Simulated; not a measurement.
## Te2Pt (P-3m1): phonon-mediated transition temperature

Wanted: λ, ω_log and Tc of Te2Pt (P-3m1). The cell shown first is a relaxed one, from steps not shown here.

Main program and level: unnamed code; DFT PBE, scalar-relativistic, plane waves, PAW.

## Step 1: The cell after earlier relaxation steps

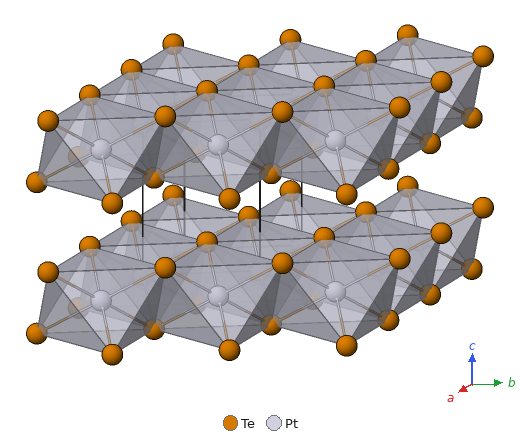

The starting structure, seen slightly off an axis (tellurium orange, platinum light grey). 2×2×1 cells are drawn. Some periodic images of atoms are drawn too.

## Step 2: Resistivity: q 3×3×2, k 6×6×4, scattering 12×12×8

The run that gives the couplings also evaluates McMillan's and Allen and Dynes's formulas and, where asked, the Eliashberg equations, over a range of μ*.

Input file input.yaml:

```yaml
crystal:
  lattice:
    - [4.09171744, 0.0, 0.0]
    - [-2.04585872, 3.5435312481, 0.0]
    - [0.0, 0.0, 5.3534220142]
  atoms:
    - { symbol: Te, position: [0.3333333333, 0.6666666667, 0.2542407917] }
    - { symbol: Te, position: [0.6666666667, 0.3333333333, 0.7457592083] }
    - { symbol: Pt, position: [0.0, 0.0, 0.0] }
kpoints:
  mp_grid: { grid: [6, 6, 4] }
hamiltonian:
  xc: pbe
scf:
  occupations: { method: methfessel_paxton, width: 0.2 }
output:
  eigenvalues: true
phonons:
  method: dfpt
  qmesh: [3, 3, 2]
  temperatures: { t_max: 1000, t_step: 50 }
  qpath:
    path:
      - [[0.0, 0.0, 0.0], [0.5, 0.0, 0.0], [0.33333333, 0.33333333, 0.0], [0.0, 0.0, 0.0], [0.0, 0.0, 0.5], [0.5, 0.0, 0.5], [0.33333333, 0.33333333, 0.5], [0.0, 0.0, 0.5]]
      - [[0.5, 0.0, 0.5], [0.5, 0.0, 0.0]]
      - [[0.33333333, 0.33333333, 0.5], [0.33333333, 0.33333333, 0.0]]
    npoints: 10
  electrical_resistivity:
    mesh: [12, 12, 8]
    temperatures: [20.0, 50.0, 77.0, 100.0, 150.0, 200.0, 300.0, 400.0, 600.0, 800.0]
  superconductivity: { mesh: [12, 12, 8] }
```

Command:

```
$ dft run input.yaml --threads 4 --pin off --max-ram 10240MiB --backend cpu --events-out ev --progress --plain --runs-dir out
```

Numbers of over 12 decimals in the logs are rounded to 6 here.

Log:

```text
Warning: phonons: the dynamical matrix that this run interpolates holds no multipole term above the dipole-dipole one, and a site of this crystal is no centre of inversion, so its interpolated transverse optical and acoustic branches and sound speeds can stay off near Gamma, and the density of states and the thermodynamics with them. What a run solves at a wave vector of phonons.qpoints, Gamma apart, where the deck admits one, is free of this, and under fd what a larger phonons.supercell samples
Engine: dft, x86_64-unknown-linux-gnu
Pseudopotentials: kind: paw
Pseudopotential: Te, paw, valence charge 16, recommended cutoff 420 eV (normal), Te.paw
Pseudopotential: Pt, paw, valence charge 18, recommended cutoff 420 eV (normal), Pt.paw
Functional definition: PBE
  parameter kappa = 0.804
  parameter beta = 0.066725
  exchange = pbe_x(kappa = kappa, mu = beta*pi^2/3)
  correlation = pbe_c(beta = beta)
Crystal: 3 atoms, lattice volume = 77.620 Å³
Basis set: ecut = 420 eV, 1553 PW (Γ), exchange–correlation on 60×60×72 points (8 copies of the dense FFT grid, shifted against one another)
Bands: 30, of which v1, the nominal top of the filled ones, is band 25 counted from 1 (24 counted from 0)
Symmetry: 12 space group operations
k-points: 24 of 144
Non-local potential: Te, projectors of the file, l = 0: 2, l = 1: 2, l = 2: 2, l = 3: 2
Non-local potential: Pt, projectors of the file, l = 0: 3, l = 1: 2, l = 2: 2, l = 3: 1
PAW form: soft (Blöchl's): semilocal exchange-correlation on the pseudo side does not see the compensation charge
PAW one-centre angular grid: Te, 590 points (default); XC on 64 Gauss nodes
PAW one-centre angular grid: Pt, 590 points (default); XC on 64 Gauss nodes
Initial density: superposition of atomic densities (neutral atoms: chi_scale 0, normalization atom), corrected by the library's trained network
Initial wavefunctions: pseudopotential atomic-orbital guess
Functional: x = pbe(κ = 0.804, μ = 0.219515), c = pbe(β = 0.066725)
SCF iter   1: F=—  HF=-26484.099499 eV  |F-HF|=—  |Δ(HF+E_count)|=         —  Δρ=2.77e-3  dr2=5.34e-3  ethr=1.77e-3  ⟨swp⟩=6.0  Hψ=2996  notcnv=0
preconditioner: auto → LDOS  [insulator: Δε(μ)=0.191 eV  Ē_g=8.732 eV  σ=0.200 eV  W_gap=0.65  n_scr=22 (ndim 8)  ℏωp=19.8 eV  f_vac=0.019  D(μ)=0.89/eV (n_scr^D=2)  ε∞_Penn≈6.1  β→1.0]
SCF iter   2: F=—  HF=-26484.100619 eV  |F-HF|=—  |Δ(HF+E_count)|=   1.12e-3  S|Δr|=    0.00e0  Δρ=2.08e-3  dr2=4.61e-3  ethr=1.07e-5  ⟨swp⟩=2.0  Hψ=1489  notcnv=0
SCF iter   3: F=—  HF=-26484.099509 eV  |F-HF|=—  |Δ(HF+E_count)|=   1.11e-3  S|Δr|=    0.00e0  Δρ=3.12e-4  dr2=6.81e-5  ethr=9.22e-6  ⟨swp⟩=3.0  Hψ=1299  notcnv=0
SCF iter   4: F=—  HF=-26484.099519 eV  |F-HF|=—  |Δ(HF+E_count)|=   1.01e-5  S|Δr|=    0.00e0  Δρ=5.27e-5  dr2=1.96e-6  ethr=1.36e-7  ⟨swp⟩=2.0  Hψ=1213  notcnv=0
SCF iter   5: F=—  HF=-26484.099516 eV  |F-HF|=—  |Δ(HF+E_count)|=   2.56e-6  S|Δr|=    0.00e0  Δρ=1.59e-5  dr2=2.14e-7  ethr=3.92e-9  ⟨swp⟩=2.0  Hψ=1226  notcnv=0
SCF iter   6: F=—  HF=-26484.099516 eV  |F-HF|=—  |Δ(HF+E_count)|=   5.42e-8  S|Δr|=    0.00e0  Δρ=4.72e-6  dr2=1.58e-8  ethr=4.29e-10  ⟨swp⟩=2.0  Hψ=1217  notcnv=0
SCF iter   7: F=—  HF=-26484.099516 eV  |F-HF|=—  |Δ(HF+E_count)|=   1.61e-8  S|Δr|=    0.00e0  Δρ=1.18e-6  dr2=9.00e-10  ethr=3.16e-11  ⟨swp⟩=3.0  Hψ=1345  notcnv=0
SCF iter   8: F=—  HF=-26484.099516 eV  |F-HF|=—  |Δ(HF+E_count)|=   1.34e-9  S|Δr|=    0.00e0  Δρ=2.29e-7  dr2=4.61e-11  ethr=1.80e-12  ⟨swp⟩=2.0  Hψ=1215  notcnv=0
SCF iter   9: F=-26484.099516 eV  HF=-26484.099516 eV  |F-HF|=1.09e-11  |Δ(HF+E_count)|=  4.00e-11  S|Δr|=    0.00e0  Δρ=5.57e-8  dr2=1.83e-12  ethr=1.00e-12  ⟨swp⟩=8.0  Hψ=3497  notcnv=0
SCF 1 converged in 9 iterations: F = -26484.099516 eV  dr2 = 1.83e-12
  greatest PAW one-centre occupation: 1.000 electrons in one spin orbital (limit 2), on the Pt atom at site 2 (counted from 0), in its partial waves of l = 0
Initial density: read from a saved state, or passed on in memory by an earlier SCF of this step, an earlier step, the calling program or the single point that the run made first
iter 1 solved again at ethr=1.39e-7 eV; its pass at ethr=3.10e-3 eV (dr2=6.93e-5 eV) is discarded
[...]
eigensolver tolerance schedule: the retry pair's looser diagonalisation over-reported the residual by 271584.36 of it (diagonalisation noise at an unbounded share of the residual, at the tolerance the schedule requests for it); recorded, not acted on — ethr = c·dr2/N_el stays at c = 1.0e-1
preconditioner: auto → LDOS  [insulator: Δε(μ)=0.185 eV  Ē_g=8.734 eV  σ=0.200 eV  W_gap=0.63  n_scr=22 (ndim 8)  ℏωp=19.8 eV  f_vac=0.019  D(μ)=0.93/eV (n_scr^D=2)  ε∞_Penn≈6.1  β→1.0]
[...]
SCF iter   5: F=-26484.099516 eV  HF=-26484.099516 eV  |F-HF|=1.46e-11  |Δ(HF+E_count)|=  7.28e-12  S|Δr|=    0.00e0  Δρ=8.11e-8  dr2=7.02e-12  ethr=1.00e-12  ⟨swp⟩=3.0  Hψ=2027  notcnv=0
SCF 2 converged in 5 iterations: F = -26484.099516 eV  dr2 = 7.02e-12
phonons: the bands overlap, so this run is a metal and interpolates without the dipole-dipole term. If the crystal is really an insulator or semiconductor, its LO-TO splitting is missing
NSCF: frozen V_eff on 24 k-points
WARN: eigensolver did not converge (k=8): 1 band(s) unlocked after 20 sweeps at ethr=1.63e-12 eV (storage-precision floor; scheduled 1.00e-12 eV) (lowest unlocked band 29, counted from 0; max residual 4.03e-6 eV among the unlocked bands, 4.03e-6 eV over every band; other slots of this pass that fall short are told together in one closing line; warning suppressed until the next SCF loop or pass starts)
WARN: eigensolver did not converge in 2 slots of this pass, the one above among them; of largest residual over every band (k=8): 1 band(s) unlocked (lowest unlocked band 29, counted from 0; max residual 4.03e-6 eV among the unlocked bands, 4.03e-6 eV over every band); of lowest unlocked band (k=8): band 29
NSCF: frozen V_eff on 47 k-points
DFPT response loops at q = (0, 0, 0) (fractional): preconditioner auto → Kerker (q_TF=auto, 2.535 Å⁻¹) (partly filled bands, converged f_vac=0.019); β = 1.00, the filter's whole step (`scf.mixing.beta` (0.50) is not read by the response loops under this deck's `scf.mixing.preconditioner`; to damp them name `kerker` or `kerker_dos`, under which they read `scf.mixing.beta`, and type it under 1.00, their step now; both keys bind the ground state too); Broyden in place of MSR1
NSCF: frozen V_eff on 94 k-points
DFPT response loops at q = (0, 0, -0.5) (fractional): mixed as the last ones told, above
NSCF: frozen V_eff on 168 k-points
[...]
77.00      4.4019e0              no      4.2981e0      4.2981e0      4.6096e0        4.7087e0          4.3053e0
    100.00      6.5275e0              no      6.3576e0      6.3576e0      6.8674e0        6.8188e0          6.3639e0
    150.00      1.0899e1              no      1.0593e1      1.0593e1      1.1510e1        1.1239e1          1.0604e1
    200.00      1.5029e1              no      1.4596e1      1.4596e1      1.5897e1        1.5504e1          1.4615e1
    300.00      2.2931e1              no      2.2237e1      2.2237e1      2.4318e1        2.3829e1          2.2297e1
    400.00      3.0551e1              no      2.9569e1      2.9569e1      3.2517e1        3.2046e1          2.9717e1
    600.00      4.5135e1              no      4.3444e1      4.3444e1      4.8516e1        4.8294e1          4.3939e1
    800.00      5.8759e1              no      5.6174e1      5.6174e1      6.3931e1        6.4186e1          5.7266e1
  mean free path at 20 K (of a tensor a third of its trace): 1633 nm by what each carries, 1274 by the Fermi surface alone
  Hall coefficient in a weak field at 20 K (a third of the trace): -8.796e-10 m³/C (as a tensor it moves by 9.9 % between the two finest meshes); by each state's relaxation time: -9.878e-10 m³/C; by a constant relaxation time: -7.081e-10 m³/C
  mean free path at 50 K (of a tensor a third of its trace): 121 nm by what each carries, 100 by the Fermi surface alone
  Hall coefficient in a weak field at 50 K (a third of the trace): -6.725e-10 m³/C (as a tensor it moves by 22.4 % between the two finest meshes); by each state's relaxation time: -7.044e-10 m³/C; by a constant relaxation time: -7.120e-10 m³/C
  mean free path at 77 K (of a tensor a third of its trace): 51.2 nm by what each carries, 44.0 by the Fermi surface alone
  Hall coefficient in a weak field at 77 K (a third of the trace): -6.353e-10 m³/C (as a tensor it moves by 21.8 % between the two finest meshes); by each state's relaxation time: -6.611e-10 m³/C; by a constant relaxation time: -7.118e-10 m³/C
  mean free path at 100 K (of a tensor a third of its trace): 34.0 nm by what each carries, 29.7 by the Fermi surface alone
  Hall coefficient in a weak field at 100 K (a third of the trace): -6.234e-10 m³/C (as a tensor it moves by 20.9 % between the two finest meshes); by each state's relaxation time: -6.483e-10 m³/C; by a constant relaxation time: -7.111e-10 m³/C
  mean free path at 150 K (of a tensor a third of its trace): 20.2 nm by what each carries, 17.8 by the Fermi surface alone
  Hall coefficient in a weak field at 150 K (a third of the trace): -6.155e-10 m³/C (as a tensor it moves by 19.5 % between the two finest meshes); by each state's relaxation time: -6.404e-10 m³/C; by a constant relaxation time: -7.086e-10 m³/C
  mean free path at 200 K (of a tensor a third of its trace): 14.7 nm by what each carries, 12.9 by the Fermi surface alone
  Hall coefficient in a weak field at 200 K (a third of the trace): -6.125e-10 m³/C (as a tensor it moves by 18.0 % between the two finest meshes); by each state's relaxation time: -6.381e-10 m³/C; by a constant relaxation time: -7.046e-10 m³/C
  mean free path at 300 K (of a tensor a third of its trace): 9.78 nm by what each carries, 8.44 by the Fermi surface alone
  Hall coefficient in a weak field at 300 K (a third of the trace): -6.021e-10 m³/C (as a tensor it moves by 15.3 % between the two finest meshes); by each state's relaxation time: -6.297e-10 m³/C; by a constant relaxation time: -6.916e-10 m³/C
  mean free path at 400 K (of a tensor a third of its trace): 7.46 nm by what each carries, 6.34 by the Fermi surface alone
  Hall coefficient in a weak field at 400 K (a third of the trace): -5.823e-10 m³/C (as a tensor it moves by 13.8 % between the two finest meshes); by each state's relaxation time: -6.122e-10 m³/C; by a constant relaxation time: -6.724e-10 m³/C
  mean free path at 600 K (of a tensor a third of its trace): 5.23 nm by what each carries, 4.29 by the Fermi surface alone
  Hall coefficient in a weak field at 600 K (a third of the trace): -5.190e-10 m³/C (as a tensor it moves by 15.1 % between the two finest meshes); by each state's relaxation time: -5.538e-10 m³/C; by a constant relaxation time: -6.203e-10 m³/C
  mean free path at 800 K (of a tensor a third of its trace): 4.18 nm by what each carries, 3.30 by the Fermi surface alone
  Hall coefficient in a weak field at 800 K (a third of the trace): -4.415e-10 m³/C (as a tensor it moves by 21.7 % between the two finest meshes); by each state's relaxation time: -4.813e-10 m³/C; by a constant relaxation time: -5.590e-10 m³/C
  the resistivity times a path that all electrons share, by the Fermi surface of the deck's mesh alone (a third of the trace): 1.935e-15 Ω·m²
  not converged in the mesh (λ; λ_tr; the resistivity at 20 K by 38.85 %; the resistivity at 50 K by 45.50 %; the resistivity at 77 K by 46.57 %; the resistivity at 100 K by 46.66 %; the resistivity at 150 K by 46.38 %; the resistivity at 200 K by 45.97 %; the resistivity at 300 K by 45.15 %; the resistivity at 400 K by 44.40 %; the resistivity at 600 K by 42.96 %; the resistivity at 800 K by 41.42 %): between neighb [...]
  vibrations of 18 cells: unjudged by the run; compare a larger repeat
  the changes of the potential over all sites missed a rigid shift's by 0.00 % (the site terms' by 0.02 %)
  at the force constants' own smearing the fine mesh and the k-points of their solves give squared frequencies that differ by 24.8 % of the larger at the most, at (0, 0, -0.5)
--- Superconductivity: potentials and phonons of a 3×3×2 supercell ---
           mesh         λ    ħω_log (meV)  μ* declared at (meV)
        12×12×8    0.3473          11.005               12.960
          6×6×4    0.2585          10.698               12.907
  λ by the species' shares of the modes' patterns: Te 0.2424, Pt 0.1049
  with the Fermi level up to 20.5 meV (the hardest mode) off, states and modes as they are: density of states 0.5779 to 0.6657 /eV of one spin and cell, λ 0.3147 to 0.3673
  transition temperature on the deck's mesh (K), isotropic and anisotropic, restricted to the Fermi surface (FSR) and over the full bandwidth (FBW), and the last with the density of states resolved in a narrower window:
        μ*   McMillan   Allen–Dynes      iso. FSR      iso. FBW    aniso. FSR    aniso. FBW  narrow window
      0.08      0.393         0.398         0.356         0.356         0.397         0.397          0.397
      0.10      0.215         0.217         0.188         0.188         0.219         0.219          0.219
      0.12      0.102         0.103    none_found    none_found         0.108         0.108          0.108
      0.13      0.065         0.066    none_found    none_found    none_found    none_found     none_found
      0.14      0.039         0.040    none_found    none_found    none_found    none_found     none_found
      0.16      0.011         0.011    none_found    none_found    none_found    none_found     none_found
      0.20      0.000         0.000    none_found    none_found    none_found    none_found     none_found
  none_found: no transition down to 0.1 K
  isotope coefficients −∂ln Tc/∂ln M under μ* = 0.13, the force constants as they are, of the isotropic transitions restricted to the Fermi surface and over the full bandwidth: Te - and -, Pt - and -
  gaps at the Fermi level over the full bandwidth under μ* = 0.1, 0.055 K: 0.018 to 0.049 meV
  not converged in the mesh (λ): between neighbouring meshes, the two finest first, λ moves by 25.58 % and the anisotropic transition temperature over the full bandwidth at μ* = 0.13 by nothing (neither mesh has one); converged means that the two finest part by at most 2.00 % and 5.00 %
  vibrations of 18 cells: unjudged by the run; compare a larger repeat
  the changes of the potential over all sites missed a rigid shift's by 0.00 % (the site terms' by 0.02 %)
  at the force constants' own smearing the fine mesh and the k-points of their solves give squared frequencies that differ by 24.8 % of the larger at the most, at (0, 0, -0.5)
[key lines of the parts left out:]
SCF converged after 9 iterations
Free energy (F): -26484.099516 eV
Fermi energy:    12.741202 eV
```

It took 5 min on 4 threads of Intel Xeon 6975P-C (Granite Rapids), shared host; peak memory 4.3 GiB.

This step gave:

```
volume per atom                                                                : 25.87 Å³
metallic on mesh                                                               : yes
gap on the k-mesh                                                              : 0 eV
zero point energy                                                              : 0.06483 eV/cell
share of imaginary modes in the plain interpolation between solved wavevectors : 0
highest frequency, solved or plainly interpolated                              : 165.2 cm⁻¹
Debye temperature (second moment)                                              : 228 K
resistivity at 300 K                                                           : 22.93 μΩ cm, mean of the axes
coupling constant λ                                                            : 0.3473
density of states at the Fermi level                                           : 0.6316 states/eV a spin and cell
log mean phonon energy ħω_log                                                  : 11.01 meV
transport coupling constant λ_tr                                               : 0.3689, 0.3689, 0.3591 (xx, yy, zz)
Drude plasma energy                                                            : 4.307, 4.307, 4.098 eV (xx, yy, zz)
resistivity times mean free path                                               : 18.86, 18.86, 20.34 × 10⁻¹⁶ Ω m² (xx, yy, zz)
second-moment phonon energy ħω₂                                                : 12.96 meV
```

An empty cell: under 1 mK by a formula, or no transition down to the floor of the Eliashberg search. Transition temperatures:

```tsv
μ*	McMillan Tc (K)	Allen–Dynes Tc (K)	isotropic Fermi-surface Tc (K)	isotropic full bandwidth Tc (K)	anisotropic Fermi-surface Tc (K)	anisotropic full bandwidth Tc (K)	anisotropic narrow window Tc (K)
0.08	0.393	0.398	0.356	0.356	0.397	0.397	0.397
0.1	0.215	0.217	0.188	0.188	0.219	0.219	0.219
0.12	0.102	0.103	-	-	0.108	0.108	0.108
0.13	0.065	0.0657	-	-	-	-	-
0.14	0.0391	0.0396	-	-	-	-	-
0.16	0.0111	0.0112	-	-	-	-	-
0.2	-	-	-	-	-	-	-
```

(Part 1 of 2 ends here.)

[Logs are printed without paths, hosts, clocks, repeated set-up lines and the standing remarks that a program may print on its own settings, such as how far it seeks lower states.]

[Hosts, paths, dates, database ids (printed as entryN), source tags and the programs' standing remarks are cut or masked in the printed files.]
